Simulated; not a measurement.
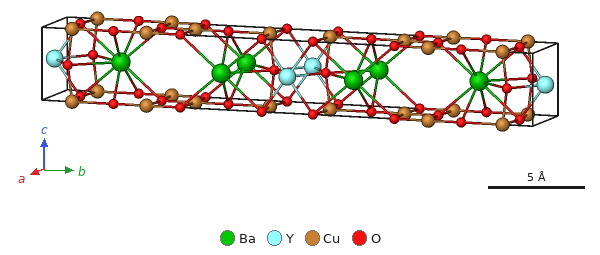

Fig. 1: The structure (ball-and-stick view of the cell 2 times as large as that of the calculation, set on its symmetry axes, seen slightly off an axis).

# Ba2YCu4O8: single-point calculation

The run: single-point calculation of Ba2YCu4O8 (Cmmm, 15 atoms in the cell). Method and program: DFT PBE, scalar-relativistic, plane waves, PAW; levels and slopes on a dense k mesh at the converged density, no spin polarisation.

The structure derives from an entry of the Crystallography Open Database.

The input:
```yaml
crystal:
  lattice:
    - [1.9354, -13.61545, 0.0]
    - [1.9354, 13.61545, 0.0]
    - [0.0, 0.0, 3.8402]
  atoms:
    - { symbol: Ba, position: [0.36498, 0.63502, 0.5] }
    - { symbol: Ba, position: [0.63502, 0.36498, 0.5] }
    - { symbol: "Y", position: [0.5, 0.5, 0.5] }
    - { symbol: Cu, position: [0.78704, 0.21296, 0.0] }
    - { symbol: Cu, position: [0.21296, 0.78704, 0.0] }
    - { symbol: Cu, position: [0.93862, 0.06138, 0.0] }
    - { symbol: Cu, position: [0.06138, 0.93862, 0.0] }
    - { symbol: O, position: [0.85438, 0.14562, 0.0] }
    - { symbol: O, position: [0.14562, 0.85438, 0.0] }
    - { symbol: O, position: [0.94747, 0.05253, 0.5] }
    - { symbol: O, position: [0.05253, 0.94747, 0.5] }
    - { symbol: O, position: [0.44786, 0.55214, 0.0] }
    - { symbol: O, position: [0.55214, 0.44786, 0.0] }
    - { symbol: O, position: [0.28178, 0.71822, 0.0] }
    - { symbol: O, position: [0.71822, 0.28178, 0.0] }
basis:
  ecutwfc: 420
kpoints:
  mp_grid: { grid: [10, 10, 10] }
hamiltonian:
  xc: pbe
scf:
  occupations: { method: gaussian, width: 0.05 }
output:
  forces: true
  eigenvalues: true
  eigenstates:
    nscf_kmesh: { grid: [14, 14, 14] }
    top_band: c6
    de_dk: true
    localisation: true
  stress: true
checkpoint:
  write: ck
  compress: false
  write_wavefunctions: false
  write_every: 100000
```

Run on 4 threads of AMD EPYC (Zen 4), 64 GiB of memory available, shared host.

Launched with:
```bash
dft run input.yaml --threads 4 --pin off --max-ram 10240MiB --backend cpu --events-out ev --progress --plain --runs-dir out
```

Log:
```
basis.fft_grid_basis auto: the FFT boxes are laid along the combinations [[1, 1, 0], [0, 1, 0], [0, 0, 1]] of the cell's own vectors, 3.871, 13.752 and 3.840 Å long. The dense box has 27×96×27 points. Along the cell's own vectors, as sized, it would have 96×96×27, 3.56 times as many. Of the 8 symmetry operations that the crystal satisfies within crystal.symmetry.tolerance (time reversal apart; of a slab, those that keep its plane) the dense box along the cell's own vectors carries 8, and the one as laid loses 4 of those. basis.fft_grid_basis: typed keeps the cell's own vectors: state it where this run's energies or levels are differenced outside the engine with another run's, or held beside a run that keeps those vectors.
Engine: dft, x86_64-unknown-linux-gnu
Pseudopotentials: kind: paw
Pseudopotential: Ba, paw, valence charge 10, recommended cutoff 420 eV (normal), Ba.paw
Pseudopotential: Y, paw, valence charge 11, recommended cutoff 420 eV (normal), Y.paw
Pseudopotential: Cu, paw, valence charge 19, recommended cutoff 420 eV (normal), Cu.paw
Pseudopotential: O, paw, valence charge 6, recommended cutoff 420 eV (normal), O.paw
Functional definition: PBE
  parameter kappa = 0.804
  parameter beta = 0.06672455060314922
  exchange = pbe_x(kappa = kappa, mu = beta*pi^2/3)
  correlation = pbe_c(beta = beta)
Crystal: 15 atoms, lattice volume = 202.389 Å³
Basis set: ecut = 420 eV, 3979 PW (Γ), FFT grids on a1+a2, a2, a3, exchange–correlation on 54×192×54 points (8 copies of the dense FFT grid, shifted against one another)
Bands: 93, of which v1, the nominal top of the filled ones, is band 78 counted from 1 (77 counted from 0)
Symmetry: 8 space group operations
Space group: Cmmm (ITA 65), of the structure as read, at distance tolerance 5.9e-5 Å
k-points: 186 of 1000
Non-local potential: Ba, projectors of the file, l = 0: 3, l = 1: 2, l = 2: 2, l = 3: 2
Non-local potential: Y, projectors of the file, l = 0: 3, l = 1: 2, l = 2: 2, l = 3: 1
Non-local potential: Cu, projectors of the file, l = 0: 3, l = 1: 2, l = 2: 3, l = 3: 1
Non-local potential: O, projectors of the file, l = 0: 2, l = 1: 2, l = 2: 1
PAW form: soft (Blöchl's): semilocal exchange-correlation on the pseudo side does not see the compensation charge
PAW one-centre angular grid: Ba, 194 points (default); XC on 64 Gauss nodes
PAW one-centre angular grid: Y, 590 points (default); XC on 64 Gauss nodes
PAW one-centre angular grid: Cu, 590 points (default); XC on 64 Gauss nodes
PAW one-centre angular grid: O, 110 points (default); XC on 64 Gauss nodes
Initial density: superposition of atomic densities (neutral atoms: chi_scale 0, normalization atom), corrected by the library's trained network
Initial wavefunctions: pseudopotential atomic-orbital guess
Functional: x = pbe(κ = 0.804, μ = 0.2195149727645171), c = pbe(β = 0.06672455060314922)
SCF iter   1: F=—  HF=-46793.168219 eV  |F-HF|=—  |Δ(HF+E_count)|=         —  Δρ=3.53e-3  dr2=6.40e-2  ethr=1.77e-3  ⟨swp⟩=5.2  Hψ=71058  notcnv=0  defer=653
preconditioner: auto → LDOS  [metal: Δε(μ)=0.004 eV  Ē_g=12.276 eV  σ=0.050 eV  W_gap=0.05  n_scr=68 (ndim 8)  ℏωp=28.7 eV  f_vac=0.057  D(μ)=3.60/eV (n_scr^D=20)  β→1.0]
SCF iter   2: F=—  HF=-46793.168528 eV  |F-HF|=—  |Δ(HF+E_count)|=   3.09e-4  Δρ=1.89e-3  dr2=1.28e-2  ethr=4.13e-5  ⟨swp⟩=2.2  Hψ=27665  notcnv=0  defer=1656
SCF iter   3: F=—  HF=-46793.168144 eV  |F-HF|=—  |Δ(HF+E_count)|=   3.85e-4  Δρ=6.05e-4  dr2=6.05e-4  ethr=8.23e-6  ⟨swp⟩=2.0  Hψ=28634  notcnv=0  defer=1656
SCF iter   4: F=—  HF=-46793.168009 eV  |F-HF|=—  |Δ(HF+E_count)|=   1.35e-4  Δρ=3.04e-4  dr2=1.25e-4  ethr=3.91e-7  ⟨swp⟩=2.1  Hψ=29838  notcnv=0  defer=1656
SCF iter   5: F=—  HF=-46793.167993 eV  |F-HF|=—  |Δ(HF+E_count)|=   1.60e-5  Δρ=1.70e-4  dr2=5.12e-5  ethr=8.06e-8  ⟨swp⟩=2.0  Hψ=28471  notcnv=0  defer=1656
SCF iter   6: F=—  HF=-46793.167830 eV  |F-HF|=—  |Δ(HF+E_count)|=   1.63e-4  Δρ=7.96e-5  dr2=8.36e-6  ethr=3.31e-8  ⟨swp⟩=2.3  Hψ=27697  notcnv=0  defer=1656
SCF iter   7: F=—  HF=-46793.167827 eV  |F-HF|=—  |Δ(HF+E_count)|=   2.85e-6  Δρ=3.52e-5  dr2=1.74e-6  ethr=5.39e-9  ⟨swp⟩=2.0  Hψ=29561  notcnv=0  defer=1656
SCF iter   8: F=—  HF=-46793.167828 eV  |F-HF|=—  |Δ(HF+E_count)|=   2.97e-7  Δρ=8.66e-6  dr2=1.60e-7  ethr=1.12e-9  ⟨swp⟩=2.0  Hψ=26782  notcnv=0  defer=1656
SCF iter   9: F=—  HF=-46793.167828 eV  |F-HF|=—  |Δ(HF+E_count)|=   2.83e-8  Δρ=1.84e-6  dr2=3.02e-9  ethr=1.03e-10  ⟨swp⟩=2.0  Hψ=28637  notcnv=0  defer=1656
SCF iter  10: F=—  HF=-46793.167828 eV  |F-HF|=—  |Δ(HF+E_count)|=   6.04e-9  Δρ=9.28e-7  dr2=2.23e-9  ethr=1.95e-12  ⟨swp⟩=2.1  Hψ=29856  notcnv=0  defer=1656
SCF iter  11: F=—  HF=-46793.167828 eV  |F-HF|=—  |Δ(HF+E_count)|=  4.00e-10  Δρ=5.28e-7  dr2=5.50e-10  ethr=1.44e-12  ⟨swp⟩=1.4  Hψ=17153  notcnv=0  defer=1656
SCF iter  12: F=-46793.167828 eV  HF=-46793.167828 eV  |F-HF|=2.18e-11  |Δ(HF+E_count)|=  2.91e-11  Δρ=7.50e-8  dr2=8.10e-12  ethr=1.00e-12  ⟨swp⟩=13.5  Hψ=116616  notcnv=0
SCF 1 converged in 12 iterations: F = -46793.167828 eV  dr2 = 8.10e-12
  greatest PAW one-centre occupation: 1.000 electrons in one spin orbital (limit 2), on the Cu atom at site 6 (counted from 0), in its partial waves of l = 0
```

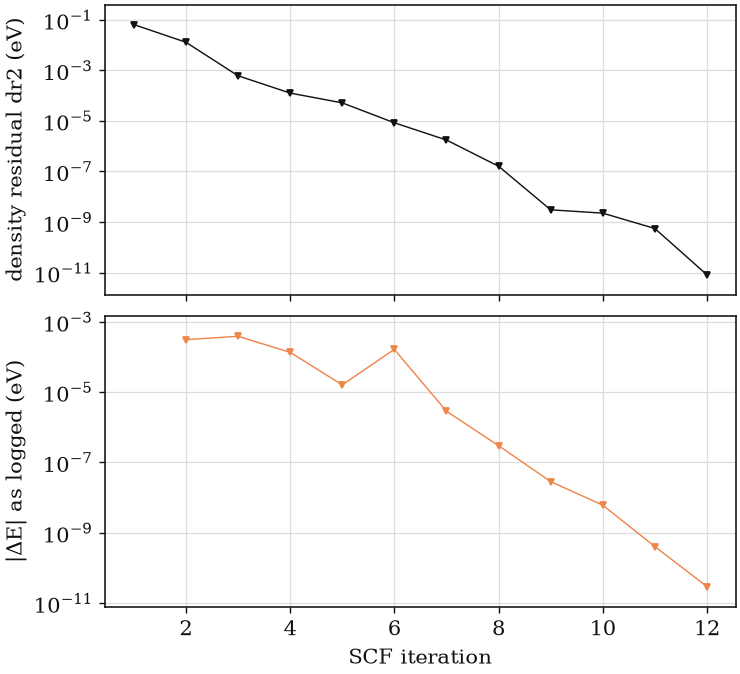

Fig. 2: Convergence of the self-consistent field: density residual dr2 and size of the energy change against the SCF iteration. The residual falls at every step.

```
NSCF: frozen V_eff on 456 k-points
SCF converged after 12 iterations
Free energy (F): -46793.167828 eV
Harris-Foulkes:  -46793.167828 eV  (|F-HF|=2.18e-11)
Internal energy: -46793.162984 eV  (E = F + TS)
E sigma→0 (E₀):  -46793.165406 eV
Entropy (-TS):   -0.004844 eV (-0.323 meV/atom)
Fermi energy:    10.321342 eV
--- Per-component energies (eV) ---
  E_band       = -1945.565362
  E_kinetic    = 3234.832588
  E_local      = -26750.704470  (includes V_loc(G=0)·N_el)
  E_nonlocal   = 2096.949837
  E_hartree    = 11672.213817
  E_xc         = -1461.521125
  E_vxc        = -1690.515066  (∫ρ·V_xc dr)
  E_paw        = -21173.359657  (= ΣΔE_a)
  E_vpaw       = -2180.576492  (= ΣTr[D̂ρ^β])
  E_aug_tail   = 0.020896  (compensation charges beyond the density's cutoff)
  E_ewald      = -14411.594870
  E_smearing   = -0.004844  (= −TS)
  E_closure    = -0.000000  (closes the sum)
  Σ components = -46793.167828   (vs F -46793.167828, Δ=0.00e0)
--- Forces (eV/Å), atoms counted from 1 ---
  atom   1  Ba     0.00000000     0.13569831     0.00000000
  atom   2  Ba     0.00000000    -0.13569831     0.00000000
  atom   3  Y      0.00000000     0.00000000     0.00000000
  atom   4  Cu     0.00000000    -0.00982085     0.00000000
  atom   5  Cu     0.00000000     0.00982085     0.00000000
  atom   6  Cu     0.00000000     0.00143211     0.00000000
  atom   7  Cu     0.00000000    -0.00143211     0.00000000
  atom   8  O      0.00000000    -0.11056216     0.00000000
  atom   9  O      0.00000000     0.11056216     0.00000000
  atom  10  O      0.00000000    -0.03964744     0.00000000
  atom  11  O      0.00000000     0.03964744     0.00000000
  atom  12  O      0.00000000     0.04926345     0.00000000
  atom  13  O      0.00000000    -0.04926345     0.00000000
  atom  14  O      0.00000000    -0.21618662     0.00000000
  atom  15  O      0.00000000     0.21618662     0.00000000
  max |Σ_I F_I| component: 3.16e-30 eV/Å
--- Stress (GPa, compression-positive) ---
        3.150356       0.000000       0.000000
        0.000000       2.828071       0.000000
        0.000000       0.000000       2.975475
  P = ⅓ Tr σ = 2.9846 GPa (29.846 kbar)
--- Band table (eV; the first three rows and the last of 186) ---
  k-point 0: bands = ["-102.4342", "-102.4329", "-102.1364", "-102.1364", "-60.0394", "-60.0296", "-59.9873", "-59.9786", "-59.6758", "-59.6757", "-59.6404", "-59.6403", "-59.3591", "-59.3576", "-59.2090", "-59.2082", "-30.7819", "-15.5340", "-15.5332", "-11.3284", "-10.7859", "-10.7736", "-8.2610", "-8.1109", "-7.3042", "-7.1457", "-6.9437", "-6.6738", "-6.4013", "-6.3591", "-0.8144", "-0.7714", "-0.5174", "-0.5152", "-0.4453", "-0.4429", "4.8684", "4.9941", "5.3363", "5.3400", "5.3423", "5.5773", "5.6735", "5.6738", "6.2968", "6.5621", "6.6420", "6.7278", "7.0861", "7.1768", "7.3920", "7.6218", "7.6501", "7.6658", "7.6695", "7.7240", "7.8093", "7.8154", "7.8317", "7.8706", "7.9018", "7.9364", "7.9823", "8.0126", "8.0276", "8.4056", "8.5563", "8.6549", "8.7778", "8.7932", "8.8041", "8.8275", "8.9425", "9.1707", "9.5795", "9.6223", "9.6527", "9.7049", "9.7118", "9.7403", "12.9261", "13.7113", "13.7451", "14.0896", "14.8168", "15.4812", "15.5890", "15.8286", "16.3629", "17.0095", "17.2144", "17.2164", "17.2722"]
  k-point 1: bands = ["-102.4342", "-102.4329", "-102.1364", "-102.1364", "-60.0394", "-60.0296", "-59.9873", "-59.9786", "-59.6758", "-59.6757", "-59.6404", "-59.6403", "-59.3591", "-59.3576", "-59.2090", "-59.2082", "-30.7805", "-15.5220", "-15.5211", "-11.3059", "-10.8436", "-10.7840", "-8.2562", "-8.0402", "-7.3040", "-7.1491", "-6.9222", "-6.7045", "-6.4280", "-6.3877", "-0.8184", "-0.7819", "-0.4957", "-0.4935", "-0.4493", "-0.4422", "4.8735", "5.0158", "5.2160", "5.3703", "5.3834", "5.4118", "5.6822", "5.6872", "6.2768", "6.5505", "6.6046", "6.7043", "6.9955", "7.1375", "7.2993", "7.4437", "7.4534", "7.6059", "7.6158", "7.7160", "7.7465", "7.8404", "7.8998", "7.9420", "8.0130", "8.0147", "8.0246", "8.0808", "8.0839", "8.2678", "8.4166", "8.5925", "8.6775", "8.7028", "8.8567", "8.9562", "9.1401", "9.3704", "9.5589", "9.5615", "9.6057", "9.6831", "9.7215", "9.7667", "13.1380", "13.7841", "13.9060", "14.2919", "14.9698", "15.4599", "15.7524", "15.9042", "16.5464", "17.0091", "17.1641", "17.2537", "17.2707"]
  k-point 2: bands = ["-102.4342", "-102.4329", "-102.1365", "-102.1364", "-60.0394", "-60.0296", "-59.9873", "-59.9786", "-59.6758", "-59.6758", "-59.6404", "-59.6403", "-59.3592", "-59.3577", "-59.2090", "-59.2082", "-30.7770", "-15.4900", "-15.4891", "-11.2449", "-11.0116", "-10.7791", "-8.2519", "-7.8579", "-7.3082", "-7.1800", "-6.8751", "-6.7625", "-6.4943", "-6.4579", "-0.8253", "-0.8007", "-0.4670", "-0.4400", "-0.4375", "-0.4352", "4.8869", "5.0097", "5.0159", "5.0981", "5.3326", "5.4583", "5.7099", "5.7315", "6.1851", "6.4525", "6.5580", "6.6341", "6.7787", "7.0137", "7.1300", "7.1544", "7.2438", "7.4774", "7.6318", "7.6967", "7.7136", "7.7605", "7.8410", "7.8788", "7.9415", "8.0026", "8.1284", "8.1319", "8.1434", "8.2221", "8.5473", "8.6895", "8.6969", "8.7190", "8.9361", "9.0077", "9.3261", "9.3397", "9.4256", "9.4783", "9.5497", "9.6275", "9.8383", "9.9860", "13.6725", "13.9740", "14.3365", "14.8505", "15.3506", "15.4075", "15.7958", "16.4789", "16.8924", "17.0173", "17.0407", "17.2761", "17.3104"]
  k-point 185: bands = ["-102.4342", "-102.4329", "-102.1364", "-102.1364", "-60.0394", "-60.0296", "-59.9873", "-59.9786", "-59.6760", "-59.6759", "-59.6404", "-59.6403", "-59.3593", "-59.3577", "-59.2090", "-59.2082", "-30.7677", "-15.4038", "-15.4027", "-11.3811", "-11.0693", "-10.7661", "-8.2578", "-7.4137", "-7.3682", "-7.3623", "-6.8933", "-6.7569", "-6.6260", "-6.5754", "-0.8123", "-0.7982", "-0.5200", "-0.4788", "-0.2754", "-0.2737", "4.2558", "4.4346", "4.9212", "5.1604", "5.1782", "5.6738", "5.8571", "5.8689", "6.0465", "6.0967", "6.3405", "6.4255", "6.4483", "6.4646", "6.7155", "6.7717", "6.7881", "6.9947", "7.4296", "7.5007", "7.6502", "7.7422", "7.8595", "7.8870", "7.8951", "8.1102", "8.1400", "8.1571", "8.1716", "8.2810", "8.8025", "8.9108", "8.9443", "8.9599", "9.0940", "9.0978", "9.1099", "9.2839", "9.4036", "9.4916", "9.6220", "9.7643", "9.7936", "10.3027", "14.7442", "14.7512", "15.2891", "15.4529", "16.0546", "16.4395", "16.6116", "16.7133", "16.7192", "17.0315", "17.2573", "17.3088", "17.4867"]
--- Fermi surface from the table of eigenstates, both spin states counted (twice the sheets' area in a run without spin) ---
  How far the three rows differ hints at the mesh's error and does not bound it.
  reading                E - E_F (eV)   area (Å⁻²)  resistivity times mean free path along x, y, z (Ω·m²), under one mean free path over the surface
  by tetrahedra                0.0019       13.985  1.0293e-15  5.3302e-14  2.6170e-15
  by the states' slopes       -0.0142       13.243  1.1046e-15  7.9426e-14  2.6200e-15
  on every second point        0.0220       13.743  1.0674e-15  3.8422e-14  2.5922e-15
```

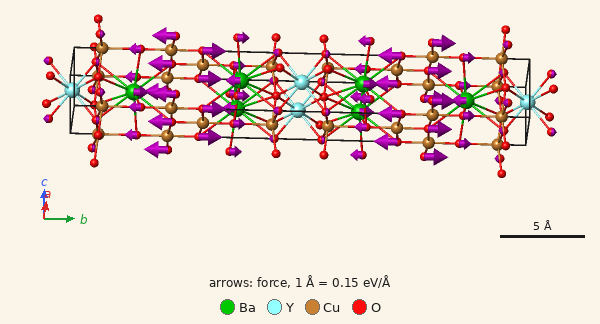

Fig. 3: Forces on the atoms as pink arrows (ball-and-stick view of the cell 2 times as large as that of the calculation, set on its symmetry axes, seen at an oblique angle; bonded neighbours outside the cell are drawn too); the smallest are left out. The largest act on O14, O15 (0.22 eV/Å); Ba1, Ba2 (0.14 eV/Å); O8, O9 (0.11 eV/Å). Atoms are counted from 1 in the order of the input and aren't labelled in the picture. The geometry is not a stationary point of this energy.

Results in brief:

```json
{"quantity": "outcome", "value": "converged"}
{"quantity": "space group (tolerance 0.01 Å)", "value": "Cmmm (65)"}
{"quantity": "electrons treated", "value": "155"}
{"quantity": "free energy", "value": "−46793.1678 eV"}
{"quantity": "Fermi energy", "value": "10.321 eV"}
{"quantity": "pressure", "value": "2.98 GPa"}
{"quantity": "largest force (length of the vector)", "value": "0.216 eV/Å"}
{"quantity": "wall time", "value": "2.1 min (CPU time 8.1 min)"}
{"quantity": "peak memory", "value": "3.4 GiB"}
```

Notes:

The run has no spin polarisation, so a magnetic state may lie lower.
